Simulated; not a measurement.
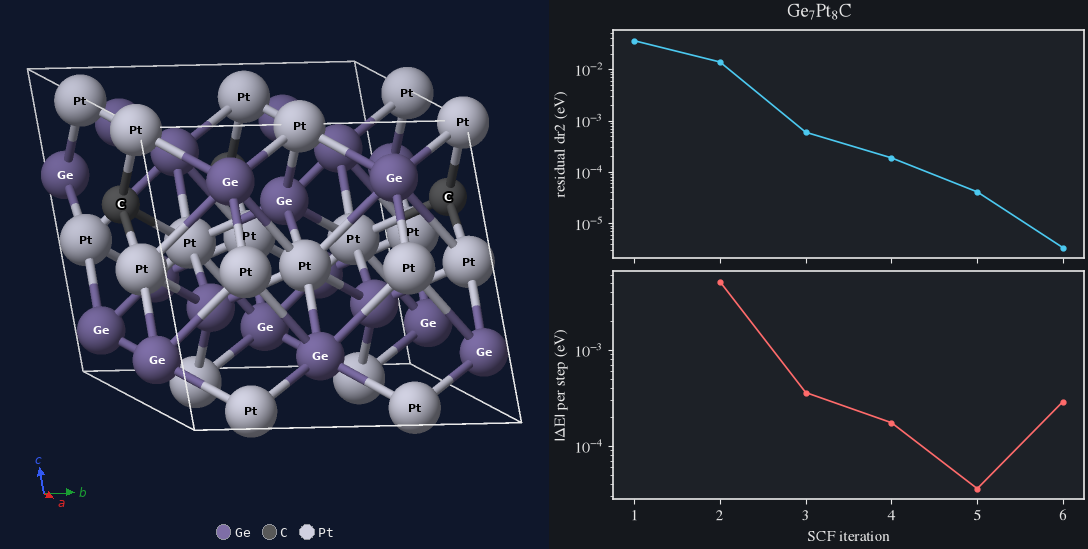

Beside the plot: the structure in its conventional cell.

The plot shows the SCF iterations of a calculation: density residual dr2, step-to-step change of the Harris–Foulkes energy. The starting density is a sum of atomic densities corrected by a trained network.

Program: an electronic-structure code.

```
crystal:
  lattice:
    - [-6.0221042028, -3.6649104737, 0.0]
    - [6.0221042028, -3.6649104737, 0.0]
    - [0.0, 3.6649104737, 5.9622310209]
  atoms:
    - { symbol: Ge, position: [0.0042124465, 0.8196908011, 0.5739032476] }
    - { symbol: Ge, position: [0.5042124465, 0.3196908011, 0.5739032476] }
    - { symbol: Ge, position: [0.4957875535, 0.6803091989, 0.4260967524] }
    - { symbol: Ge, position: [0.9957875535, 0.1803091989, 0.4260967524] }
    - { symbol: Ge, position: [0.0696908011, 0.7542124465, 0.0739032476] }
    - { symbol: Ge, position: [0.5696908011, 0.2542124465, 0.0739032476] }
    - { symbol: Ge, position: [0.4303091989, 0.7457875535, 0.9260967524] }
    - { symbol: C, position: [0.9303091989, 0.2457875535, 0.9260967524] }
    - { symbol: Pt, position: [0.2182201573, 0.2314895859, 0.1997097432] }
    - { symbol: Pt, position: [0.7182201573, 0.7314895859, 0.1997097432] }
    - { symbol: Pt, position: [0.2817798427, 0.2685104141, 0.8002902568] }
    - { symbol: Pt, position: [0.7817798427, 0.7685104141, 0.8002902568] }
    - { symbol: Pt, position: [0.4814895859, 0.9682201573, 0.6997097432] }
    - { symbol: Pt, position: [0.9814895859, 0.4682201573, 0.6997097432] }
    - { symbol: Pt, position: [0.0185104141, 0.5317798427, 0.3002902568] }
    - { symbol: Pt, position: [0.5185104141, 0.0317798427, 0.3002902568] }
basis:
  ecutwfc: 420
kpoints:
  mp_grid: { grid: [8, 8, 8] }
hamiltonian:
  xc: pbe
scf:
  occupations: { method: gaussian, width: 0.1 }
output:
  forces: true
  stress: true
  eigenvalues: true
relax:
  adjacent_minimum: "off"
  f_tol: 0.015
  max_steps: 60
  cell: { stress_tol: 0.15 }
```

Run as:
```bash
dft run input.yaml --threads 2 --pin off --max-ram 5120MiB --backend cpu --events-out ev --progress --plain --runs-dir out
```

**Was self-consistency reached?**

It did not finish: the time limit cut it off after 6 iterations. The residual is still falling at the last step (down to 3 × 10⁻⁶).

**What is the residual at the start and at the end?**

It starts near 0.04 and ends near 3 × 10⁻⁶ eV.

Run time: the PBE cell relaxation behind this (16 atoms in its input) was stopped at its time limit after 3.9 min of wall time on 2 threads of Arm Neoverse V1, with a peak memory of 3.6 GiB. The host was shared with other jobs. The program was a development build.
